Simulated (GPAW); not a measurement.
**The (100) face of bcc Rb (6-atom slab): surface electronic structure**

Aim: the bands that angle-resolved photoemission would see on the (100) face of bcc Rb (6-atom slab), and the vacuum level.

Main program and level: GPAW 26.7.0; DFT, PBEsol, PAW datasets of GPAW, plane waves, scalar-relativistic.

**1. Starting point**

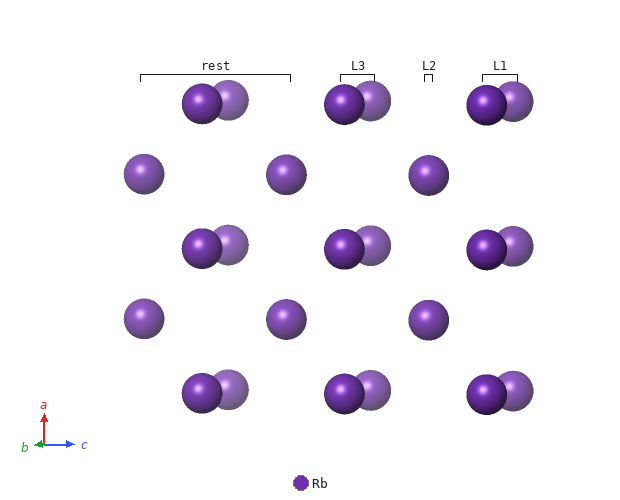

The cell as given, from the side, with the c axis across the page (rubidium purple). 2×1×1 cells are drawn. Some periodic images of atoms are drawn too.

The cell holds 6 atoms: 6 Rb. Cell: a = 5.605 Å, b = 5.605 Å, c = 30.012 Å, α = 90.0°, β = 90.0°, γ = 90.0°. It derives from Rb. How the cell was made: stoichiometric; both faces alike. Regions: L1, 1 atom (1 Rb); L2, 1 atom (1 Rb); L3, 1 atom (1 Rb); rest, 3 atoms (3 Rb). Vacuum lies along c.

Structure file:

```xyz
6
Lattice="5.6050 0.0000 0.0000 0.0000 5.6050 0.0000 0.0000 0.0000 30.0125" Properties=species:S:1:pos:R:3
Rb    5.6050    5.6050   22.0125
Rb    2.8025    2.8025   19.2100
Rb    5.6050    5.6050   16.4075
Rb    2.8025    2.8025   13.6050
Rb    5.6050    5.6050   10.8025
Rb    2.8025    2.8025    8.0000
```

**2. Relaxation**

Levels and vacuum steps follow bond lengths, so the atoms are relaxed first. 2 atoms are held to stand for the bulk.

File run.py:

```python
import json
import numpy as np
from ase import Atoms
from ase.parallel import paropen
from gpaw import GPAW, PW, FermiDirac, Mixer, MixerDif, setup_paths
from ase.constraints import FixAtoms
from ase.optimize import BFGS

setup_paths.insert(0, '.')
atoms = Atoms(['Rb', 'Rb', 'Rb', 'Rb', 'Rb', 'Rb'],
              cell=[[5.605, 0.0, 0.0], [0.0, 5.605, 0.0], [0.0, 0.0, 30.0125]],
              scaled_positions=[[1.0, 1.0, 0.733444], [0.5, 0.5, 0.640067], [1.0, 1.0, 0.546689], [0.5, 0.5, 0.453311], [1.0, 1.0, 0.359933], [0.5, 0.5, 0.266556]],
              pbc=(True, True, True))
params = dict(mode=PW(420),
              xc='PBEsol',
              kpts={'size': (6, 6, 1), 'gamma': True},
              occupations=FermiDirac(0.05),
              nbands=-8,
              maxiter=200,
              txt='gs.txt',
              mixer=Mixer(0.05, 8, 80))
atoms.set_constraint(FixAtoms([2, 3]))
atoms.calc = calc = GPAW(**params)
opt = BFGS(atoms, trajectory='relax.traj', logfile='relax.log')
done = opt.run(fmax=0.03, steps=45)
atoms.get_potential_energy()
ef = calc.get_fermi_level()
nk, ns = len(calc.get_ibz_k_points()), calc.get_number_of_spins()
out = dict(free=atoms.get_potential_energy(force_consistent=True), ef=ef, nel=calc.get_number_of_electrons(), cell=atoms.cell[:], frac=atoms.get_scaled_positions(wrap=False),
           eig=[[calc.get_eigenvalues(k, s) for k in range(nk)] for s in range(ns)], forces=atoms.get_forces(apply_constraint=False), done=bool(done))
out['v'] = calc.get_electrostatic_potential().mean(axis=(0, 1))
with paropen('out.json', 'w') as f:
    json.dump(out, f, default=lambda a: a.tolist())
```

The run is started by

```bash
> gpaw-setup -f PBEsol Rb > setup.log
> OMP_NUM_THREADS=1 mpirun -n 4 gpaw python run.py > run.log
```

Numbers of over 12 decimals in the logs are rounded to 6 here.

What it wrote:

```text
__  _  _
 | _ |_)|_||  |
 |__||  | ||/\| - 26.7.0

units:  Angstrom and eV
cores:  4
OpenMP: True

Versions:

Paths:

Git-hashes:

OMP_NUM_THREADS: 1

Environment variables:
  GPAW_CPUPY:          False
  GPAW_DEBUG:          False
  GPAW_MPI_BACKEND:    cgpaw
  GPAW_MPI_OPTIONS:    None
  GPAW_NO_C_EXTENSION: False
  GPAW_NO_GPU_MPI:     False
  GPAW_TRACE:          False
  GPAW_USE_GPUS:       False

Input parameters:
  mode=PW(ecut=420.0),
  kpts=MonkhorstPack(size=(6, 6, 1), gamma=True),
  maxiter=200,
  mixer=Pulay(name='pulay', nmaxold=8, beta=0.05, weight=80, sigma=0.015, g_ss=None),
  nbands=-8,
  occupations=Occupations(name='fermi-dirac', width=0.05, fixmagmom=False),
  xc=XC(name='PBEsol')

Diagonalizing LCAO Hamiltonian
Converting LCAO to pw mode
    .-------------.
   /|             |
  / |             |
 *  |             |
 |  |             |
 |  |             |
 |  |             |
 |  |             |
 |  |             |
 |  |             |
 |  |             |
 |  |             |
 |  |             |
 Rb |             |
 |  |             |
 |  |    Rb       |
 |  |             |
 |  |             |
 |  |             |
 |  |             |
 Rb |             |
 |  |             |
 |  |    Rb       |
 |  |             |
 |  |             |
 |  |             |
 |  |             |
 Rb |             |
 |  |             |
 |  |    Rb       |
 |  |             |
 |  |             |
 |  |             |
 |  |             |
 |  |             |
 |  |             |
 |  |             |
 |  .-------------.
 | /             /
 |/             /
 *-------------*

Atoms  # Å, Bohr magnetons
|   | symbol |        x |        y |         z |    initial magnetic moments |
|---|--------|----------|----------|-----------|-----------------------------|
| 0 |     Rb | 5.605000 | 5.605000 | 22.012488 | ( 0.0000,  0.0000,  0.0000) |
| 1 |     Rb | 2.802500 | 2.802500 | 19.210011 | ( 0.0000,  0.0000,  0.0000) |
| 2 |     Rb | 5.605000 | 5.605000 | 16.407504 | ( 0.0000,  0.0000,  0.0000) |
| 3 |     Rb | 2.802500 | 2.802500 | 13.604996 | ( 0.0000,  0.0000,  0.0000) |
| 4 |     Rb | 5.605000 | 5.605000 | 10.802489 | ( 0.0000,  0.0000,  0.0000) |
| 5 |     Rb | 2.802500 | 2.802500 |  8.000012 | ( 0.0000,  0.0000,  0.0000) |

Unit cell  # Å
| periodic |        x |        y |         z |   lengths |    angles |
|----------|----------|----------|-----------|-----------|-----------|
|      yes | 5.605000 | 0.000000 |  0.000000 |  5.605000 | 90.000000 |
|      yes | 0.000000 | 5.605000 |  0.000000 |  5.605000 | 90.000000 |
|      yes | 0.000000 | 0.000000 | 30.012500 | 30.012500 | 90.000000 |

Number of symmetries: 8
Symmetry operations  # r_c * U_cc + t_c -> r_c
|   | kind |            matrix            |
|---|------|------------------------------|
| 0 |  E   |  1, 0, 0,  0, 1, 0,  0, 0, 1 |
| 1 |  σ   |  1, 0, 0,  0,-1, 0,  0, 0, 1 |
| 2 |  σ   |  0, 1, 0,  1, 0, 0,  0, 0, 1 |
| 3 |  C4  |  0, 1, 0, -1, 0, 0,  0, 0, 1 |
| 4 |  C4  |  0,-1, 0,  1, 0, 0,  0, 0, 1 |
| 5 |  σ   |  0,-1, 0, -1, 0, 0,  0, 0, 1 |
| 6 |  σ   | -1, 0, 0,  0, 1, 0,  0, 0, 1 |
| 7 |  C2  | -1, 0, 0,  0,-1, 0,  0, 0, 1 |

BZ-sampling:
  Number of BZ points: 36
  Number of IBZ points: 10

  Monkhorst-Pack size: [6, 6, 1]
  Monkhorst-Pack shift: [0.083333, 0.083333, 0.0]

K-points  # in reciprocal-cell coordinates
|   |                                coordinates |     weight |
|---|--------------------------------------------|------------|
| 0 | (  0.00000000,   0.00000000,   0.00000000) | 0.02777778 |
| 1 | (  0.16666667,   0.00000000,   0.00000000) | 0.11111111 |
| 2 | (  0.16666667,   0.16666667,   0.00000000) | 0.11111111 |
| 3 | (  0.33333333,   0.00000000,   0.00000000) | 0.11111111 |
| 4 | (  0.33333333,   0.16666667,   0.00000000) | 0.22222222 |
| 5 | (  0.33333333,   0.33333333,   0.00000000) | 0.11111111 |
| 6 | (  0.50000000,   0.00000000,   0.00000000) | 0.05555556 |
| 7 | (  0.50000000,   0.16666667,   0.00000000) | 0.11111111 |
| 8 | (  0.50000000,   0.33333333,   0.00000000) | 0.11111111 |
| 9 | (  0.50000000,   0.50000000,   0.00000000) | 0.02777778 |

Plane wave coefficients: 18462
Cutoff: 420.0 eV

Spin-components: 1 (collinear spins)
Bands:           35
Projectors:      30
Spin-degeneracy: 2
Datatype:        complex128

  Storage: CPU
  Wave functions: 103_314_400 bytes (25_828_600 per core)
  Projectors: 59_036_800 bytes (14_759_200 per core)

Parallelization:
  kpt:    2
  domain: 2
  band:   1

Density:
  Valence electrons: 54.0
  Components: 1
  Grid points: [ 27  27 144]
  Charge: 0.0  # |e|

Potential:
  Grid points: [ 27  27 144]

species:
  Rb:
    name:    Rubidium
    Z:       37.0
    valence: 9
    core:    28
    charge:  0.0  # [|e|]
    compensation charges:
      type: gauss
      rc: 0.38  # [Å]
      lmax: 2
    cutoffs:
      filter: 2.43  # [Å]
      core: 1.99  # [Å]
    projectors
    | kind |    occ | energy [eV] | rcut [Å] |
    |------|--------|-------------|----------|
    |   4s |  2.000 |     -31.891 |    1.376 |
    |   5s |  1.000 |      -2.222 |    1.376 |
    |   4p |  6.000 |     -15.981 |    1.270 |
    |    p |        |      11.231 |    1.270 |
    |    d |        |       0.000 |    1.217 |

    Using partial waves for Rb as LCAO basis

Reference energy: -486317.590318  # eV

eigensolver:
  PPCG
  Converge bands: occupied
  niter=2

density mixing:
  Pulay-Mixer
  Linear mixing parameters: 0.05
  Old densities: 8
  Fourier metric: weight=80, sigma=0.015

occupation numbers:
  Fermi-Dirac:
    width: 0.0500  # eV

poisson solver:
  ecut: 3360.0  # eV

xc functional:
  name: PBEsol with 2 nearest neighbor stencil

Initialization done in: 3.520 s

convergence criteria:
- Maximum [total energy] change in last 3 cyles: 0.0005 eV / valence electron
- Maximum integral of absolute [dens]ity change: 0.0001 electrons / valence electron
- Maximum integral of absolute [eigenst]ate change: 4e-08 eV^2 / valence electron
maximum number of iterations: 200

SCF iterations
|iter     |     time |      energy | eigst |  dens |
|---------|----------|-------------|-------|-------|
|iter:   1|       0s |   -6.396295 | -0.31 |       |
|iter:   2|       3s |   -6.320610 | -2.11 | -1.25 |
|iter:   3|       5s |   -5.940860 | -2.72 | -1.29 |
|iter:   4|       7s |   -5.537805 | -2.22 | -1.42 |
|iter:   5|       9s |   -5.526297 | -3.59 | -1.71 |
|iter:   6|      11s |   -5.532945c| -4.09 | -1.74 |
|iter:   7|      13s |   -5.536966c| -4.16 | -1.88 |
|iter:   8|      15s |   -5.538794c| -4.10 | -2.04 |
|iter:   9|      17s |   -5.539114c| -4.99 | -2.70 |
|iter:  10|      19s |   -5.539173c| -6.29 | -3.07 |
|iter:  11|      21s |   -5.539296c| -6.30 | -3.20 |
|iter:  12|      23s |   -5.539302c| -7.67c| -4.05c|

Converged in 12 steps
SCF loop duration: 24.683 s (2.057 s/step)
Energy contributions relative to reference atoms: (reference = -486317.590318)

Energy contributions:
  Kinetic:           6.000147
  Coulomb:          -5.090577
  Zero:             -0.204598
  External:          0.000000
  Xc:               -6.224143
  Entropy:          -0.040263
  Spinorbit:         0.000000
  ----------------------------
  Free energy:      -5.559433
  Extrapolated:     -5.539302

dipole moment: (-64.323276, -64.323276, 0.000285)  # |e|*Ang

Fermi level: -0.211
Eigenvalues  # (at kpt = [0.000, 0.000, 0.000])
| band index |      eig [eV] | occ [0-2] |
|------------|---------------|-----------|
|          0 |       -29.356 |     2.000 |
|        ... |               |           |
|         20 |       -13.094 |     2.000 |
|         21 |       -13.094 |     2.000 |
|         22 |       -13.088 |     2.000 |
|         23 |       -13.088 |     2.000 |
|         24 |        -2.108 |     2.000 |
|         25 |        -1.769 |     2.000 |
|         26 |        -1.244 |     2.000 |
|         27 |        -0.580 |     1.999 |
|         28 |         0.085 |     0.005 |
|         29 |         0.676 |     0.000 |
|         30 |         1.124 |     0.000 |
|         31 |         1.217 |     0.000 |
|         32 |         1.330 |     0.000 |
|         33 |         1.382 |     0.000 |
|         34 |         1.907 |     0.000 |

No gap
No difference between direct/indirect transitions

Forces  # eV/Ang
|       x |       y |        z |
|---------|---------|----------|
| 0.00000 | 0.00000 | -0.01393 |  # Rb   0
| 0.00000 | 0.00000 | -0.02019 |  # Rb   1
| 0.00000 | 0.00000 |  0.01887 |  # Rb   2
| 0.00000 | 0.00000 | -0.01886 |  # Rb   3
| 0.00000 | 0.00000 |  0.02157 |  # Rb   4
| 0.00000 | 0.00000 |  0.00997 |  # Rb   5

Force computation time: 0.257  # s
```

It took 30 s on 4 MPI ranks of Intel Xeon Platinum 8488C (Sapphire Rapids), shared host; 2 min of CPU time.

Hardly anything moved in the relaxation; the energy changed by under 0.2 meV an atom.

This step gave:

* free energy: -5.559 eV
* Fermi energy: -0.2111 eV
* work function, upper face: 2.142 eV
* work function, lower face: 2.142 eV

(Part 1 of 2 ends here.)

[Logs are printed without paths, hosts, clocks, repeated set-up lines and the standing remarks that a program may print on its own settings, such as how far it seeks lower states.]

[Hosts, paths, dates, database ids (printed as entryN), source tags and the programs' standing remarks are cut or masked in the printed files.]

[Maps of the electrostatic potential energy from the unnamed code leave out the sawtooth potential of an applied field or a dipole correction, so their vacuum need not be flat; work functions include it.]
